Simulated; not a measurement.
**GeAsH5 (singlet): one geometry, many settings at a displaced geometry (v1)**

What do other methods and options give for GeAsH5 (singlet) at this geometry, and how long do they take?

The runs use an electronic-structure code, Gaussian basis; the settings change from run to run.

8 further runs of the same task are left out: 2 that didn't finish, 6 set aside as unsound or not needed. Runs told in other sessions of the task aren't counted.

## (1) What is computed

The geometry is a PBE0/def2-TZVP stationary point (not a proven minimum) with its atoms shifted at random (size 0.040 Å). No spin-orbit coupling is included. The filled d shell of Ge, As may be among the frozen orbitals whatever the setting's name suggests.

7 atoms, charge 0, spin multiplicity 1.

Atoms are counted from 1 here; the program's logs count them from 0.

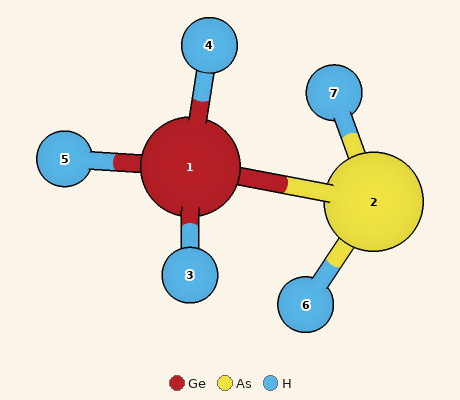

The structure; germanium red, arsenic yellow, hydrogen blue; atoms are numbered from 1 in the order of the file.

Coordinates:

| atom | x (Å) | y (Å) | z (Å) |
| --- | --- | --- | --- |
| Ge1 | -0.0176 | 0.0076 | 1.2209 |
| As2 | 0.0460 | -0.0086 | -1.2162 |
| H3 | 0.7754 | -1.1963 | 1.6692 |
| H4 | 0.6614 | 1.2417 | 1.6992 |
| H5 | -1.5460 | -0.0023 | 1.7082 |
| H6 | -1.0426 | -1.1031 | -1.3341 |
| H7 | -0.9956 | 1.1502 | -1.3269 |

## (2) MP2 on RHF/cc-pVDZ

File in.yaml:

```yaml
crystal:
  periodic: [false, false, false]
  atoms:
    - {symbol: Ge, position_ang: [-0.017601, 0.007604, 1.220853]}
    - {symbol: As, position_ang: [0.045954, -0.008585, -1.216172]}
    - {symbol: H, position_ang: [0.775426, -1.196345, 1.669183]}
    - {symbol: H, position_ang: [0.661395, 1.241708, 1.699157]}
    - {symbol: H, position_ang: [-1.546042, -0.002287, 1.708161]}
    - {symbol: H, position_ang: [-1.042597, -1.103133, -1.334080]}
    - {symbol: H, position_ang: [-0.995569, 1.150173, -1.326873]}
basis:
  gaussian: {orbitals: cc-pVDZ, fitting: {mean_field: def2-universal-jkfit}, point_charges: [{charge: 0.50, position_ang: [4.043, 0.021, -0.981]}]}
magnetization: {spin_polarized: false}
correlation: {method: mp2, electrons: valence}
accuracy: high
```

Command:

```sh
$ dft run in.yaml --threads 1 --pin off --events-out ev --progress --plain --max-ram 2393MiB
```

Output:

```text
Functional definition: HF
  name "HF"
  cite "Fock, Z. Phys. 61, 126 (1930) doi:10.1007/BF01340294"
  parent pbe
  exchange = exact_x
  correlation = 0
622 factors; integrals over basis functions are off by at most 4.1e-1 eV
mean field evaluation 1: about -117345.8035 eV, gradient 1.2e1 eV
mean field evaluation 2: about -117346.5061 eV, gradient 3.4e0 eV
mean field evaluation 4: about -117346.5801 eV, gradient 2.1e-1 eV
mean field -117346.58051755 eV, -4312.4072936510 hartree, gradient 2.3e-8 eV, S^2 0.000000; 0 other end points of the search recorded, 0 dependent functions left out
18 core orbitals not correlated: weight in the atoms' cores, before any rotation towards them, 1.000 or more for the frozen orbitals, at most 0.000 for the correlated occupied ones
reference -117346.58051755 eV, -4312.4072936510 hartree; 17, 17 occupied and 44, 44 virtual orbitals, 622 factors
second order -7.01151880 eV of doubles, -0.00000000 eV of singles
Total energy: -117353.59203635 eV, -4312.6649622142 hartree
```

Run time: 0.96 s. Hardware: 1 thread of Arm Neoverse V1, shared host.

## (3) HF/STO-3G

in.yaml: that of step 2 with these lines changed.

```diff
@@ -11,5 +11,5 @@
 basis:
-  gaussian: {orbitals: cc-pVDZ, fitting: {mean_field: def2-universal-jkfit}, point_charges: [{charge: 0.50, position_ang: [4.043, 0.021, -0.981]}]}
+  gaussian: {orbitals: STO-3G}
 magnetization: {spin_polarized: false}
-correlation: {method: mp2, electrons: valence}
-accuracy: high
+hamiltonian: {xc: hf}
+output: {forces: true, orbitals: {seedname: orbitals}}
```

Launched as before.

Output:

```text
Functional definition: HF
  name "HF"
  cite "Fock, Z. Phys. 61, 126 (1930) doi:10.1007/BF01340294"
  parent pbe
  exchange = exact_x
  correlation = 0
427 factors; integrals over basis functions are off by at most 2.8e-5 eV
mean field evaluation 1: about -116028.0102 eV, gradient 7.5e0 eV
mean field evaluation 2: about -116028.0126 eV, gradient 7.5e0 eV
mean field evaluation 4: about -116028.3484 eV, gradient 4.6e-1 eV
mean field evaluation 8: about -116028.3492 eV, gradient 1.1e-5 eV
mean field -116028.34916784 eV, -4263.9631850782 hartree, gradient 1.1e-5 eV, S^2 0.000000; 0 other end points of the search recorded, 0 dependent functions left out
the calculation of the forces begins
reference -116028.34916784 eV, -4263.9631850782 hartree; 35, 35 occupied and 6, 6 virtual orbitals, 427 factors
Total energy: -116028.34916784 eV, -4263.9631850782 hartree
Atom 0 at    -0.017601     0.007604     1.220853 Å, force    -1.045137    -0.212918     0.355301 eV/Å
Atom 1 at     0.045954    -0.008585    -1.216172 Å, force    -3.264180     0.360024     0.753269 eV/Å
Atom 2 at     0.775426    -1.196345     1.669183 Å, force    -1.099636     1.271030    -0.210234 eV/Å
Atom 3 at     0.661395     1.241708     1.699157 Å, force    -0.660541    -1.038673    -0.287963 eV/Å
Atom 4 at    -1.546042    -0.002287     1.708161 Å, force     2.969562    -0.108396    -0.738281 eV/Å
Atom 5 at    -1.042597    -1.103133    -1.334080 Å, force     1.503652     1.498251     0.096015 eV/Å
Atom 6 at    -0.995569     1.150173    -1.326873 Å, force     1.596279    -1.769317     0.031894 eV/Å
Dipole moment:    -0.161706    -0.005640     0.167449 e Å
```

It took 0.54 s on 1 thread of Arm Neoverse V1, shared host.

## (4) MP2 on RHF/def2-SVP

in.yaml: that of step 3 with these lines changed.

```diff
@@ -11,5 +11,5 @@
 basis:
-  gaussian: {orbitals: STO-3G}
+  gaussian: {orbitals: def2-SVP}
 magnetization: {spin_polarized: false}
-hamiltonian: {xc: hf}
-output: {forces: true, orbitals: {seedname: orbitals}}
+correlation: {method: mp2, electrons: outside_noble_gas}
+scf: {lower_state_search: full}
```

The command is unchanged.

Output:

```text
Functional definition: HF
  name "HF"
  cite "Fock, Z. Phys. 61, 126 (1930) doi:10.1007/BF01340294"
  parent pbe
  exchange = exact_x
  correlation = 0
888 factors; integrals over basis functions are off by at most 1.3e-3 eV
mean field evaluation 1: about -117332.7297 eV, gradient 1.2e1 eV
mean field evaluation 2: about -117332.7321 eV, gradient 1.2e1 eV
mean field evaluation 4: about -117333.4824 eV, gradient 2.1e0 eV
mean field evaluation 8: about -117333.4941 eV, gradient 6.2e-4 eV
mean field -117333.49414679 eV, -4311.9263783959 hartree, gradient 2.5e-6 eV, S^2 0.000000; 0 other end points of the search recorded, 0 dependent functions left out
28 core orbitals not correlated: weight in the atoms' cores, before any rotation towards them, 0.999 or more for the frozen orbitals, at most 0.000 for the correlated occupied ones
reference -117333.49414679 eV, -4311.9263783959 hartree; 7, 7 occupied and 54, 54 virtual orbitals, 888 factors
second order -5.98724451 eV of doubles, -0.00000000 eV of singles
Total energy: -117339.48139130 eV, -4312.1464055732 hartree
```

Run time: 1.6 s. Hardware: 1 thread of Arm Neoverse V1, shared host.

## (5) NEVPT2(4,7)/STO-3G

in.yaml: that of step 4 with these lines changed.

```diff
@@ -11,5 +11,4 @@
 basis:
-  gaussian: {orbitals: def2-SVP}
-magnetization: {spin_polarized: false}
-correlation: {method: mp2, electrons: outside_noble_gas}
-scf: {lower_state_search: full}
+  gaussian: {orbitals: STO-3G}
+correlation: {method: sc_nevpt2, electrons: outside_noble_gas, active_space: {window: {electrons: 4, orbitals: 7}, states: [{multiplicity: 1, weights: [1, 1, 0.5]}]}}
+accuracy: high
```

The command is unchanged.

Output:

```text
Functional definition: HF
  name "HF"
  cite "Fock, Z. Phys. 61, 126 (1930) doi:10.1007/BF01340294"
  parent pbe
  exchange = exact_x
  correlation = 0
586 factors; integrals over basis functions are off by at most 6.7e-9 eV
mean field evaluation 1: about -116027.9935 eV, gradient 7.5e0 eV
mean field evaluation 2: about -116028.0125 eV, gradient 7.5e0 eV
mean field evaluation 4: about -116028.3478 eV, gradient 4.6e-1 eV
mean field evaluation 8: about -116028.3494 eV, gradient 1.5e-7 eV
mean field -116028.34943192 eV, -4263.9631947831 hartree, gradient 3.1e-8 eV, S^2 0.000000; 0 other end points of the search recorded, 0 dependent functions left out
reference -116028.34943192 eV, -4263.9631947831 hartree; 35, 35 occupied and 6, 6 virtual orbitals, 586 factors
state -116029.01801687 eV, -4263.9877648269 hartree
state -116019.17179258 eV, -4263.6259227582 hartree
state -116018.57222769 eV, -4263.6038891550 hartree
state -116029.01801687 eV, -4263.9877648269 hartree; corrected -116030.36320973 eV, -4264.0371997527 hartree
state -116019.17179258 eV, -4263.6259227582 hartree; corrected -116020.57482306 eV, -4263.6774831772 hartree
state -116018.57222769 eV, -4263.6038891550 hartree; corrected -116020.03618795 eV, -4263.6576887022 hartree
Total energy: -116024.38245071 eV, -4263.8174109124 hartree
```

It took 4.2 s on 1 thread of Arm Neoverse V1, shared host.

From the report: 441 determinants; active occupations (of the averaged states) 1.95, 1.40, 0.41, 0.22, 0.02, 0.00, 0.00.

## (6) NEVPT2(2,2)/6-31G

in.yaml: that of step 5 with these lines changed.

```diff
@@ -11,4 +11,3 @@
 basis:
-  gaussian: {orbitals: STO-3G}
-correlation: {method: sc_nevpt2, electrons: outside_noble_gas, active_space: {window: {electrons: 4, orbitals: 7}, states: [{multiplicity: 1, weights: [1, 1, 0.5]}]}}
-accuracy: high
+  gaussian: {orbitals: 6-31G}
+correlation: {method: sc_nevpt2, electrons: outside_noble_gas, active_space: {window: {electrons: 2, orbitals: 2}, states: [{multiplicity: 1, weights: [1, 1, 1]}]}}
```

Same command.

Output:

```text
Functional definition: HF
  name "HF"
  cite "Fock, Z. Phys. 61, 126 (1930) doi:10.1007/BF01340294"
  parent pbe
  exchange = exact_x
  correlation = 0
1213 factors; integrals over basis functions are off by at most 1.9e-7 eV
mean field evaluation 1: about -117327.8549 eV, gradient 1.1e1 eV
mean field evaluation 2: about -117327.9132 eV, gradient 1.1e1 eV
mean field evaluation 4: about -117328.5155 eV, gradient 1.7e0 eV
mean field evaluation 8: about -117328.5214 eV, gradient 4.4e-4 eV
mean field -117328.52137570 eV, -4311.7436324287 hartree, gradient 2.3e-6 eV, S^2 0.000000; 0 other end points of the search recorded, 0 dependent functions left out
reference -117328.52137570 eV, -4311.7436324287 hartree; 35, 35 occupied and 33, 33 virtual orbitals, 1213 factors
state -117328.42377460 eV, -4311.7400456545 hartree
state -117321.24960223 eV, -4311.4763996830 hartree
state -117313.80635917 eV, -4311.2028655456 hartree
state -117328.42377460 eV, -4311.7400456545 hartree; corrected -117331.71164424 eV, -4311.8608726352 hartree
state -117321.24960223 eV, -4311.4763996830 hartree; corrected -117324.64304494 eV, -4311.6011064022 hartree
state -117313.80635917 eV, -4311.2028655456 hartree; corrected -117317.76640892 eV, -4311.3483946898 hartree
state -117328.42315332 eV, -4311.7400228228 hartree
state -117321.20271080 eV, -4311.4746764547 hartree
state -117313.72789905 eV, -4311.1999821891 hartree
state -117328.42315332 eV, -4311.7400228228 hartree; corrected -117331.71008639 eV, -4311.8608153854 hartree
state -117321.20271080 eV, -4311.4746764547 hartree; corrected -117324.60617503 eV, -4311.5997514581 hartree
state -117313.72789905 eV, -4311.1999821891 hartree; corrected -117317.68581388 eV, -4311.3454328765 hartree
state -117328.42377460 eV, -4311.7400456545 hartree; corrected -117331.71164424 eV, -4311.8608726352 hartree
state -117321.24960223 eV, -4311.4763996830 hartree; corrected -117324.64304494 eV, -4311.6011064022 hartree
state -117313.80635917 eV, -4311.2028655456 hartree; corrected -117317.76640892 eV, -4311.3483946898 hartree
WARN: the results are in doubt because a perturber lies 2.764 eV below the state at -117313.80635917 eV, -4311.2028655456 hartree; its orbitals belong in the active space
Total energy: -117324.70703270 eV, -4311.6034579090 hartree
In doubt: a perturber lies 2.764 eV below the state at -117313.80635917 eV, -4311.2028655456 hartree; its orbitals belong in the active space
```

Wall time 17 s (1 thread of Arm Neoverse V1, shared host).

From the report: 4 determinants; active occupations (of the averaged states) 1.00, 1.00. The program marks this result as in doubt; its last lines say why.

## (7) CCSD(T) on UHF/cc-pVDZ

in.yaml: that of step 6 with these lines changed.

```diff
@@ -11,3 +11,6 @@
 basis:
-  gaussian: {orbitals: 6-31G}
-correlation: {method: sc_nevpt2, electrons: outside_noble_gas, active_space: {window: {electrons: 2, orbitals: 2}, states: [{multiplicity: 1, weights: [1, 1, 1]}]}}
+  gaussian: {orbitals: cc-pVDZ}
+magnetization: {spin_polarized: true, initial_magnetization: 0}
+correlation: {method: ccsd_t, electrons: outside_noble_gas}
+accuracy: high
+output: {forces: true}
```

The command is unchanged.

Output:

```text
Functional definition: HF
  name "HF"
  cite "Fock, Z. Phys. 61, 126 (1930) doi:10.1007/BF01340294"
  parent pbe
  exchange = exact_x
  correlation = 0
1797 factors; integrals over basis functions are off by at most 4.5e-9 eV
mean field evaluation 1: about -117345.7408 eV, gradient 8.0e0 eV
mean field evaluation 2: about -117345.7538 eV, gradient 8.0e0 eV
mean field evaluation 4: about -117346.5048 eV, gradient 6.7e-1 eV
mean field evaluation 8: about -117346.5098 eV, gradient 6.1e-7 eV
mean field evaluation 16: about -117346.4883 eV, gradient 6.7e-1 eV
mean field -117346.50975237 eV, -4312.4046930786 hartree, gradient 1.9e-8 eV, S^2 0.000000; 0 other end points of the search recorded, 0 dependent functions left out
28 core orbitals not correlated: weight in the atoms' cores, before any rotation towards them, 0.999 or more for the frozen orbitals, at most 0.000 for the correlated occupied ones
reference -117346.50975237 eV, -4312.4046930786 hartree; 7, 7 occupied and 44, 44 virtual orbitals, 1797 factors
second order -5.92677221 eV of doubles, -0.00000000 eV of singles
cycle   1  -6.83441365 eV  change   -9.1e-1 eV  update   7.3e-2
cycle   2  -7.16209234 eV  change   -3.3e-1 eV  update   2.5e-2
cycle   3  -7.18032865 eV  change   -1.8e-2 eV  update   6.4e-3
cycle   4  -7.17925128 eV  change    1.1e-3 eV  update   2.2e-3
cycle   5  -7.17855169 eV  change    7.0e-4 eV  update   7.3e-4
cycle   6  -7.17841042 eV  change    1.4e-4 eV  update   2.3e-4
cycle   7  -7.17844402 eV  change   -3.4e-5 eV  update   7.6e-5
cycle   8  -7.17846345 eV  change   -1.9e-5 eV  update   2.0e-5
cycle   9  -7.17846015 eV  change    3.3e-6 eV  update   5.2e-6
cycle  10  -7.17846025 eV  change   -9.5e-8 eV  update   1.4e-6
cycle  11  -7.17846039 eV  change   -1.4e-7 eV  update   4.4e-7
cycle  12  -7.17846040 eV  change   -5.5e-9 eV  update   1.3e-7
cycle  13  -7.17846040 eV  change    1.7e-9 eV  update   4.7e-8
cycle  14  -7.17846035 eV  change    4.9e-8 eV  update   2.6e-8
cycle  15  -7.17846033 eV  change    1.7e-8 eV  update   1.8e-8
cycle  16  -7.17846066 eV  change   -3.3e-7 eV  update   9.6e-8
cycle  17  -7.17846071 eV  change   -5.2e-8 eV  update   2.8e-8
cycle  18  -7.17846073 eV  change   -1.3e-8 eV  update   7.7e-9
cycle  19  -7.17846073 eV  change   -1.3e-9 eV  update   2.5e-9
cycle  20  -7.17846073 eV  change  -2.4e-10 eV  update  7.6e-10
perturbative correction -0.18305952 eV, -0.0067273133 hartree
the calculation of the forces begins
Total energy: -117353.87127262 eV, -4312.6752239579 hartree
Atom 0 at    -0.017601     0.007604     1.220853 Å, force    -1.637169    -0.335653    -0.354992 eV/Å
Atom 1 at     0.045954    -0.008585    -1.216172 Å, force    -0.461719     0.223396    -0.428281 eV/Å
Atom 2 at     0.775426    -1.196345     1.669183 Å, force     0.182325    -0.547312     0.343537 eV/Å
Atom 3 at     0.661395     1.241708     1.699157 Å, force     0.460112     0.920699     0.393776 eV/Å
Atom 4 at    -1.546042    -0.002287     1.708161 Å, force     0.919924    -0.087901    -0.077969 eV/Å
Atom 5 at    -1.042597    -1.103133    -1.334080 Å, force     0.205116     0.245714     0.077376 eV/Å
Atom 6 at    -0.995569     1.150173    -1.326873 Å, force     0.331412    -0.418942     0.046553 eV/Å
Dipole moment:    -0.039511    -0.002943     0.092385 e Å
```

Wall time 41 s (1 thread of Arm Neoverse V1, shared host); peak memory 0.6 GiB.

From the report: ⟨S²⟩ of the determinant 0.000 (pure singlet: 0.00); correlation -7.3615 eV; T1 0.011; largest double amplitude 0.05.

## (8) All runs side by side

Where basis and cores are those of an earlier RCCSDT(Q)/cc-pVDZ run (-117353.9092 eV), and the records show the same count of frozen orbitals and kind of state, the miss against it is given; a blank cell means that this couldn't be shown. † marks a result that the program doubts.

| level | correlated | functions | energy (eV) | from RCCSDT(Q) (meV) | time |
| --- | --- | --- | --- | --- | --- |
| MP2 on RHF/cc-pVDZ (beside a point charge) | valence | 79 | -117353.5920 |  | 0.96 s |
| HF/STO-3G |  | 41 | -116028.3492 |  | 0.54 s |
| MP2 on RHF/def2-SVP | outside noble gas | 89 | -117339.4814 |  | 1.6 s |
| NEVPT2(4,7)/STO-3G (mean of several states) | outside noble gas | 41 | -116024.3825 |  | 4.2 s |
| NEVPT2(2,2)/6-31G (mean of several states) † | outside noble gas | 68 | -117324.7070 |  | 17 s |
| CCSD(T) on UHF/cc-pVDZ | outside noble gas | 79 | -117353.8713 | 38.0 | 41 s |

## (9) Results

| quantity | value |
| --- | --- |
| runs | 6 |
| quickest | HF/STO-3G, 0.54 s |
| slowest | CCSD(T) on UHF/cc-pVDZ, 41 s |

In words: Total energies in different bases, with other cores or another treatment of relativity can't be set against each other. «valence» and «outside noble gas» are the program's key words; the logs give how many orbitals each freezes, and for Ga to Kr the 3d shell needn't follow the word's plain sense. CCSD(T) on UHF/cc-pVDZ took 75 times as long as HF/STO-3G; the jobs differ in more than the method.
